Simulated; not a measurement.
# Phonon branches of ZrRu

ZrRu, cubic, space group Pm3̄m (No. 221); a = 3.232 Å. The plot shows phonons computed with PBEsol by density-functional perturbation theory on 4 × 4 × 4 wavevectors, at the computed lattice constants. The density of states beside it is slightly smoothed.

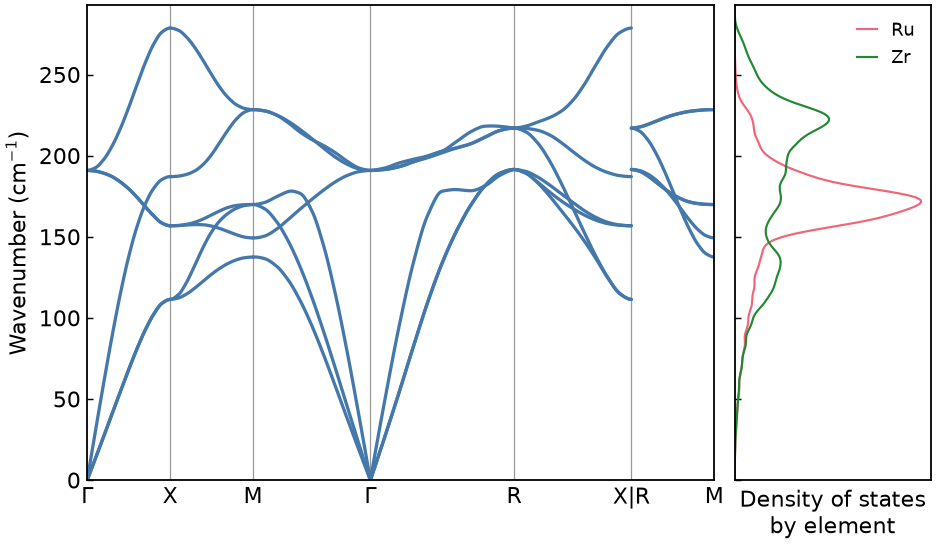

On the lines shown the spectrum ends at 279 cm⁻¹, at X. The density of states peaks near 171 cm⁻¹; half of all modes lie below 173 cm⁻¹. The slopes of the acoustic branches next to Γ give speeds of sound towards X of 2.6 km/s for the two transverse waves and 5.9 km/s for the longitudinal one. The zero-point energy comes to 32.0 meV per atom.

Cost of the run (DFPT phonons, PBEsol, ZrRu, 2 atoms, k-mesh 16×16×16, cutoff 420 eV, q-mesh 4×4×4): 10 min of wall time on 4 threads of Arm Neoverse V1, shared host.
